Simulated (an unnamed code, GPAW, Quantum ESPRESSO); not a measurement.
# Monolayer MgCl2: surface electronic structure, part 4 of 8

Wanted: the bands by layer, the work function or ionisation potential, and valence spectra of monolayer MgCl2.

unnamed code, Quantum ESPRESSO 7.5 and GPAW 26.7.0; DFT, LDA, plane-wave PAW, default files, scalar-relativistic (the session's first sound run).

So far, gap on the k-mesh (eV): step 2 (the crystal that the slab is cut from) 3.92.

## Step 5: Quantum ESPRESSO: self-consistent run

This step: DFT, LDA, plane waves, ultrasoft GBRV pseudopotentials, scalar-relativistic (Quantum ESPRESSO 7.5).

The main run's cell is run in Quantum ESPRESSO, with other potentials, to see which digits hang on the program.

File scf.in:

```
&control
  calculation = 'scf'
  prefix = 'pes'
  outdir = './tmp'
  pseudo_dir = './pp'
  tprnfor = .true.
/
&system
  ibrav = 0
  nat = 6
  ntyp = 2
  ecutwfc = 40.0
  ecutrho = 200.0
  occupations = 'smearing'
  nbnd = 34
  smearing = 'fd'
  degauss = 0.00147
/
&electrons
  conv_thr = 3.6e-08
  mixing_beta = 0.3
  electron_maxstep = 120
  mixing_mode = 'local-TF'
/
ATOMIC_SPECIES
Cl 35.4500 cl_lda_v1.4.uspp.F.UPF
Mg 24.3050 mg_lda_v1.4.uspp.F.UPF
CELL_PARAMETERS angstrom
 6.058624643 0.000000000 0.000000000
 0.000000000 3.454654416 0.000000000
 0.000000000 0.000000000 18.554065330
ATOMIC_POSITIONS crystal
Cl 0.250000000 -0.000000000 0.595045961
Cl 0.750000000 0.500000000 0.560539409
Mg 0.500000000 0.000000000 0.500000000
Mg -0.000000000 0.000000000 0.500000000
Cl 0.250000000 0.500000000 0.439460591
Cl 0.750000000 -0.000000000 0.404954039
K_POINTS automatic
4 8 1 0 0 0
```

Run with:

```
$ OMP_NUM_THREADS=1 mpirun -n 4 pw.x -nk 4 -in scf.in > scf.out
```

Output:

```text
Program PWSCF v.7.5 starts

     This program is part of the open-source Quantum ESPRESSO suite
     for quantum simulation of materials; please cite
         "P. Giannozzi et al., J. Phys.:Condens. Matter 21 395502 (2009);
         "P. Giannozzi et al., J. Phys.:Condens. Matter 29 465901 (2017);
         "P. Giannozzi et al., J. Chem. Phys. 152 154105 (2020);
          URL
     in publications or presentations arising from this work. More details at

     Parallel version (MPI & OpenMP), running on       4 processor cores
     Number of MPI processes:                 4
     Threads/MPI process:                     1

     MPI processes distributed on     1 nodes
     12585 MiB available memory on the printing compute node when the environment starts

     Current dimensions of program PWSCF are:
     Max number of different atomic species (ntypx) = 10
     Max number of k-points (npk) =  40000
     Max angular momentum in pseudopotentials (lmaxx) =  4
     Message from routine setup:
     using ibrav=0 with symmetry is DISCOURAGED, use correct ibrav instead

     K-points division:     npool     =       4
     Subspace diagonalization in iterative solution of the eigenvalue problem:
     a serial algorithm will be used

     G-vector sticks info
     --------------------
     sticks:   dense  smooth     PW     G-vecs:    dense   smooth      PW
     Sum        1187     949    283               125179    89561   14347

     Using Slab Decomposition

     bravais-lattice index     =            0
     lattice parameter (alat)  =      11.4491  a.u.
     unit-cell volume          =    2620.6821 (a.u.)^3
     number of atoms/cell      =            6
     number of atomic types    =            2
     number of electrons       =        48.00
     number of Kohn-Sham states=           34
     kinetic-energy cutoff     =      40.0000  Ry
     charge density cutoff     =     200.0000  Ry
     scf convergence threshold =      3.6E-08
     mixing beta               =       0.3000
     number of iterations used =            8  local-TF  mixing
     Exchange-correlation=  SLA  PZ   NOGX NOGC
                           (   1   1   0   0   0   0   0)

     celldm(1)=  11.449141  celldm(2)=   0.000000  celldm(3)=   0.000000
     celldm(4)=   0.000000  celldm(5)=   0.000000  celldm(6)=   0.000000

     crystal axes: (cart. coord. in units of alat)
               a(1) = (   1.000000   0.000000   0.000000 )
               a(2) = (   0.000000   0.570204   0.000000 )
               a(3) = (   0.000000   0.000000   3.062422 )

     reciprocal axes: (cart. coord. in units 2 pi/alat)
               b(1) = (  1.000000  0.000000  0.000000 )
               b(2) = (  0.000000  1.753757  0.000000 )
               b(3) = (  0.000000  0.000000  0.326539 )

     PseudoPot. # 1 for Cl read from file:
     ./pp/cl_lda_v1.4.uspp.F.UPF
     Pseudo is Ultrasoft + core correction, Zval =  7.0
     Generated by new atomic code, or converted to UPF format
     Using radial grid of  909 points,  6 beta functions with:
                l(1) =   0
                l(2) =   0
                l(3) =   1
                l(4) =   1
                l(5) =   2
                l(6) =   2
     Q(r) pseudized with  8 coefficients,  rinner =    1.300   1.300   1.300
                                                       1.300   1.300

     PseudoPot. # 2 for Mg read from file:
     ./pp/mg_lda_v1.4.uspp.F.UPF
     Pseudo is Ultrasoft, Zval = 10.0
     Generated by new atomic code, or converted to UPF format
     Using radial grid of  821 points,  7 beta functions with:
                l(1) =   0
                l(2) =   0
                l(3) =   0
                l(4) =   1
                l(5) =   1
                l(6) =   2
                l(7) =   2
     Q(r) pseudized with  8 coefficients,  rinner =    1.200   1.200   1.200
                                                       1.200   1.200

     atomic species   valence    mass     pseudopotential
     Cl                7.00    35.45000     Cl( 1.00)
     Mg               10.00    24.30500     Mg( 1.00)

      8 Sym. Ops., with inversion, found ( 4 have fractional translation)

   Cartesian axes

     site n.     atom                  positions (alat units)
         1        Cl     tau(   1) = (   0.2500000   0.0000000   1.8222818  )
         2        Cl     tau(   2) = (   0.7500000   0.2851022   1.7166082  )
         3        Mg     tau(   3) = (   0.5000000   0.0000000   1.5312110  )
         4        Mg     tau(   4) = (   0.0000000   0.0000000   1.5312110  )
         5        Cl     tau(   5) = (   0.2500000   0.2851022   1.3458138  )
         6        Cl     tau(   6) = (   0.7500000   0.0000000   1.2401402  )

     number of k points=    15  Fermi-Dirac smearing, width (Ry)=  0.0015
                       cart. coord. in units 2pi/alat
        k(    1) = (   0.0000000   0.0000000   0.0000000), wk =   0.0625000
        k(    2) = (   0.0000000   0.2192196   0.0000000), wk =   0.1250000
        k(    3) = (   0.0000000   0.4384393   0.0000000), wk =   0.1250000
        k(    4) = (   0.0000000   0.6576589   0.0000000), wk =   0.1250000
        k(    5) = (   0.0000000  -0.8768785   0.0000000), wk =   0.0625000
        k(    6) = (   0.2500000   0.0000000   0.0000000), wk =   0.1250000
        k(    7) = (   0.2500000   0.2192196   0.0000000), wk =   0.2500000
        k(    8) = (   0.2500000   0.4384393   0.0000000), wk =   0.2500000
        k(    9) = (   0.2500000   0.6576589   0.0000000), wk =   0.2500000
        k(   10) = (   0.2500000  -0.8768785   0.0000000), wk =   0.1250000
        k(   11) = (  -0.5000000   0.0000000   0.0000000), wk =   0.0625000
        k(   12) = (  -0.5000000   0.2192196   0.0000000), wk =   0.1250000
        k(   13) = (  -0.5000000   0.4384393   0.0000000), wk =   0.1250000
        k(   14) = (  -0.5000000   0.6576589   0.0000000), wk =   0.1250000
        k(   15) = (  -0.5000000  -0.8768785   0.0000000), wk =   0.0625000

     Dense  grid:   125179 G-vectors     FFT dimensions: (  54,  30, 160)

     Smooth grid:    89561 G-vectors     FFT dimensions: (  48,  27, 144)

     Initial potential from superposition of free atoms

     starting charge      47.3996, renormalised to      48.0000

     negative rho (up, down):  5.937E-02 0.000E+00
     Starting wfcs are   26 randomized atomic wfcs +    8 random wfcs

     Self-consistent Calculation

[...]
total energy              =    -384.03250726 Ry
     estimated scf accuracy    <       0.00041857 Ry

     iteration #  6     ecut=    40.00 Ry     beta= 0.30
     Davidson diagonalization with overlap
     c_bands:  1 eigenvalues not converged
     ethr =  8.72E-07,  avg # of iterations =  7.7

     negative rho (up, down):  5.894E-02 0.000E+00

     total energy              =    -384.03254179 Ry
     estimated scf accuracy    <       0.00021566 Ry

     iteration #  7     ecut=    40.00 Ry     beta= 0.30
     Davidson diagonalization with overlap
     ethr =  4.49E-07,  avg # of iterations =  5.1

     negative rho (up, down):  5.941E-02 0.000E+00

     total energy              =    -384.03255904 Ry
     estimated scf accuracy    <       0.00003134 Ry

     iteration #  8     ecut=    40.00 Ry     beta= 0.30
     Davidson diagonalization with overlap
     ethr =  6.53E-08,  avg # of iterations =  2.3

     negative rho (up, down):  5.772E-02 0.000E+00

     total energy              =    -384.03254262 Ry
     estimated scf accuracy    <       0.00003126 Ry

     iteration #  9     ecut=    40.00 Ry     beta= 0.30
     Davidson diagonalization with overlap
     ethr =  6.51E-08,  avg # of iterations =  2.1

     negative rho (up, down):  5.759E-02 0.000E+00

     total energy              =    -384.03254387 Ry
     estimated scf accuracy    <       0.00000411 Ry

     iteration # 10     ecut=    40.00 Ry     beta= 0.30
     Davidson diagonalization with overlap
     ethr =  8.56E-09,  avg # of iterations =  3.5

     negative rho (up, down):  5.677E-02 0.000E+00

     total energy              =    -384.03253080 Ry
     estimated scf accuracy    <       0.00000281 Ry

     iteration # 11     ecut=    40.00 Ry     beta= 0.30
     Davidson diagonalization with overlap
     ethr =  5.85E-09,  avg # of iterations =  6.2

     negative rho (up, down):  5.651E-02 0.000E+00

     total energy              =    -384.03252802 Ry
     estimated scf accuracy    <       0.00000040 Ry

     iteration # 12     ecut=    40.00 Ry     beta= 0.30
     Davidson diagonalization with overlap
     ethr =  8.32E-10,  avg # of iterations =  3.9

     negative rho (up, down):  5.621E-02 0.000E+00

     total energy              =    -384.03252728 Ry
     estimated scf accuracy    <       0.00000018 Ry

     iteration # 13     ecut=    40.00 Ry     beta= 0.30
     Davidson diagonalization with overlap
     ethr =  3.78E-10,  avg # of iterations =  3.2

     negative rho (up, down):  5.620E-02 0.000E+00

     End of self-consistent calculation

          k = 0.0000 0.0000 0.0000 ( 11265 PWs)   bands (ev):

   -77.6868 -77.6845 -45.1677 -45.1421 -45.1391 -45.1359 -45.0885 -45.0750
   -18.9940 -18.5332 -17.4431 -17.2882  -8.8704  -7.9838  -7.4779  -7.1407
    -6.3414  -6.0780  -5.5297  -5.3907  -5.2568  -5.2315  -4.2258  -4.0322
     0.5629   1.5646   2.1061   2.3023   3.0264   3.1486   3.8869   3.9999
     4.9530   5.1431

          k = 0.0000 0.2192 0.0000 ( 11237 PWs)   bands (ev):

   -77.6867 -77.6844 -45.1675 -45.1420 -45.1402 -45.1369 -45.0884 -45.0749
   -18.9189 -18.4864 -17.4022 -17.2741  -8.7435  -7.9498  -7.3825  -7.1351
    -6.8083  -6.4926  -5.5451  -5.3339  -5.3124  -5.2960  -4.4914  -4.3982
     1.0518   2.1624   2.2323   2.8112   3.1768   3.3252   4.1749   4.1784
     4.4531   4.9895

          k = 0.0000 0.4384 0.0000 ( 11203 PWs)   bands (ev):

   -77.6866 -77.6843 -45.1670 -45.1430 -45.1418 -45.1394 -45.0882 -45.0748
   -18.7212 -18.3689 -17.3005 -17.2504  -8.3849  -8.1839  -7.5714  -7.2750
    -7.1138  -6.8515  -5.7144  -5.5747  -5.4413  -5.4316  -5.0643  -4.9128
     1.9735   2.1692   3.3338   3.3343   3.7044   3.7835   3.8815   4.5159
     4.6667   4.8953

          k = 0.0000 0.6577 0.0000 ( 11167 PWs)   bands (ev):

   -77.6865 -77.6842 -45.1666 -45.1458 -45.1419 -45.1415 -45.0880 -45.0746
   -18.4911 -18.2443 -17.2504 -17.1938  -8.7902  -8.2554  -7.8842  -7.1532
    -6.9577  -6.7364  -6.0030  -5.8194  -5.7764  -5.6811  -5.4573  -5.1584
     1.9290   2.7633   2.9718   3.4224   3.6863   4.2249   4.4525   4.5299
     5.0853   5.2480

          k = 0.0000-0.8769 0.0000 ( 11178 PWs)   bands (ev):

[...]
4.8539   5.6239

          k = 0.2500 0.0000 0.0000 ( 11207 PWs)   bands (ev):

[...]
4.8792   4.9453

          k = 0.2500 0.2192 0.0000 ( 11216 PWs)   bands (ev):

[...]
4.5649   4.7908

          k = 0.2500 0.4384 0.0000 ( 11211 PWs)   bands (ev):

[...]
4.7072   4.8806

          k = 0.2500 0.6577 0.0000 ( 11184 PWs)   bands (ev):

[...]
5.2880   5.4026

          k = 0.2500-0.8769 0.0000 ( 11146 PWs)   bands (ev):

[...]
5.8227   5.8971

          k =-0.5000 0.0000 0.0000 ( 11212 PWs)   bands (ev):

[...]
4.5584   4.5584

          k =-0.5000 0.2192 0.0000 ( 11192 PWs)   bands (ev):

[...]
4.6780   4.6780

          k =-0.5000 0.4384 0.0000 ( 11166 PWs)   bands (ev):

[...]
4.9191   4.9191

          k =-0.5000 0.6577 0.0000 ( 11176 PWs)   bands (ev):

   -77.6854 -77.6854 -45.1534 -45.1534 -45.1439 -45.1439 -45.0819 -45.0819
   -18.3604 -18.3604 -17.2320 -17.2320  -8.7227  -8.7227  -7.7803  -7.7803
    -6.4362  -6.4362  -5.8158  -5.8158  -5.5624  -5.5624  -5.1990  -5.1990
     1.8293   1.8293   2.4306   2.4306   3.5610   3.5610   4.7428   4.7429
     5.1208   5.1209

          k =-0.5000-0.8769 0.0000 ( 11116 PWs)   bands (ev):

   -77.6853 -77.6853 -45.1532 -45.1532 -45.1450 -45.1450 -45.0818 -45.0818
   -18.2857 -18.2857 -17.2010 -17.2010  -8.9871  -8.9871  -7.8165  -7.8165
    -6.2179  -6.2179  -5.9322  -5.9322  -5.4912  -5.4912  -5.3626  -5.3626
     1.5566   1.5566   2.3104   2.3104   3.3840   3.3840   4.5358   4.5358
     6.1882   6.1882

     the Fermi energy is    -1.5126 ev

!    total energy              =    -384.03252733 Ry
     estimated scf accuracy    <          5.7E-09 Ry
     smearing contrib. (-TS)   =       0.00000000 Ry
     internal energy E=F+TS    =    -384.03252733 Ry

     The total energy is F=E-TS. E is the sum of the following terms:
     one-electron contribution =   -1565.85865179 Ry
     hartree contribution      =     778.18331174 Ry
     xc contribution           =     -70.75402880 Ry
     ewald contribution        =     474.39684152 Ry

     convergence has been achieved in  13 iterations

     negative rho (up, down):  5.620E-02 0.000E+00

     Forces acting on atoms (cartesian axes, Ry/au):

     atom    1 type  1   force =     0.00000000    0.00000000    0.00334204
     atom    2 type  1   force =     0.00000000    0.00000000    0.00193102
     atom    3 type  2   force =     0.00000000    0.00000000    0.00000000
     atom    4 type  2   force =     0.00000000    0.00000000   -0.00000000
     atom    5 type  1   force =     0.00000000    0.00000000   -0.00193102
     atom    6 type  1   force =     0.00000000    0.00000000   -0.00334204

     Total force =     0.005459     Total SCF correction =     0.000118

     XML data file, charge density, pseudopotentials, collected wavefunctions

     Called by init_run:

     Called by electrons:

     Called by c_bands:

     Called by *egterg:

     Called by h_psi:

     General routines

     Parallel routines

=------------------------------------------------------------------------------=
   JOB DONE.
=------------------------------------------------------------------------------=
```

This step gave:

```
free energy       : -5225.0287 eV
Fermi energy      : -1.513 eV
gap on the k-mesh : 4.595 eV
```

## Step 6: Quantum ESPRESSO: planar potential

pp.x writes the bare plus Hartree potential and average.x takes its planar mean, whose flat part in the vacuum is the vacuum level.

File pp.in:

```
&inputpp
  prefix = 'pes'
  outdir = './tmp'
  filplot = 'v.dat'
  plot_num = 11
/
```

File average.in:

```
1
v.dat
1.0
400
3
3.779
```

Run with:

```
$ OMP_NUM_THREADS=1 pp.x -in pp.in > pp.out
$ OMP_NUM_THREADS=1 average.x < average.in > average.out
```

Output:

```text
[banner, memory and clock lines left out]
Program POST-PROC v.7.5 starts

          URL

     ./tmp/pes.save/

     IMPORTANT: XC functional enforced from input :
     Exchange-correlation= PZ
                           (   1   1   0   0   0   0   0)
     Any further DFT definition will be discarded
     Please, verify this is what you really want

     G-vector sticks info

     negative rho (up, down):  5.620E-02 0.000E+00

     Calling punch_plot, plot_num =  11
     Writing data to file  v.dat
     Message from routine chdens:
     namelist plot not found or invalid, exiting
```

This step gave:

```yaml
ionisation_potential_upper_face: 7.522 eV
upper_vacuum_level_less_the_lowest_empty_level_kohn_sham_affinity: 2.927 eV
ionisation_potential_lower_face: 7.522 eV
```

From the valence-band maximum. Table of planar mean, electrostatic potential by z:

| z (Å) | planar mean, electrostatic potential (eV) |
| --- | --- |
| 0 | 7.52 |
| 2 | 7.52 |
| 4 | 7.52 |
| 6 | 7.39 |
| 8 | -6.29 |
| 10 | -3.70 |
| 12 | 6.59 |
| 14 | 7.52 |
| 16 | 7.52 |
| 18 | 7.52 |

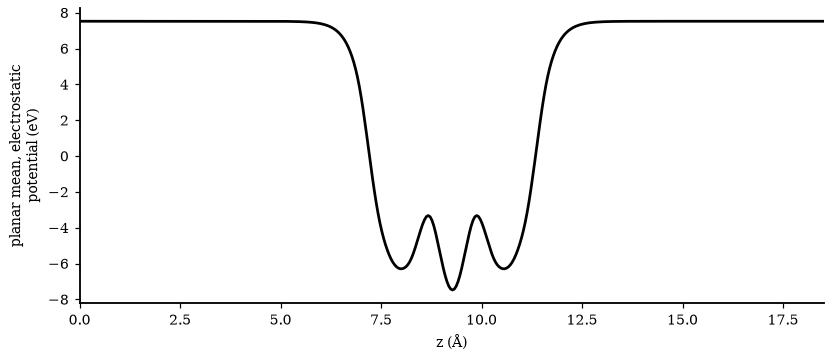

Planar mean, electrostatic potential, plotted against z.

[end of part 4 of 8]

[Logs are printed without paths, hosts, clocks, repeated set-up lines and the standing remarks that a program may print on its own settings, such as how far it seeks lower states.]

[Hosts, paths, dates, database ids (printed as entryN), source tags and the programs' standing remarks are cut or masked in the printed files.]

[Maps of the electrostatic potential energy from the unnamed code leave out the sawtooth potential of an applied field or a dipole correction, so their vacuum need not be flat; work functions include it.]
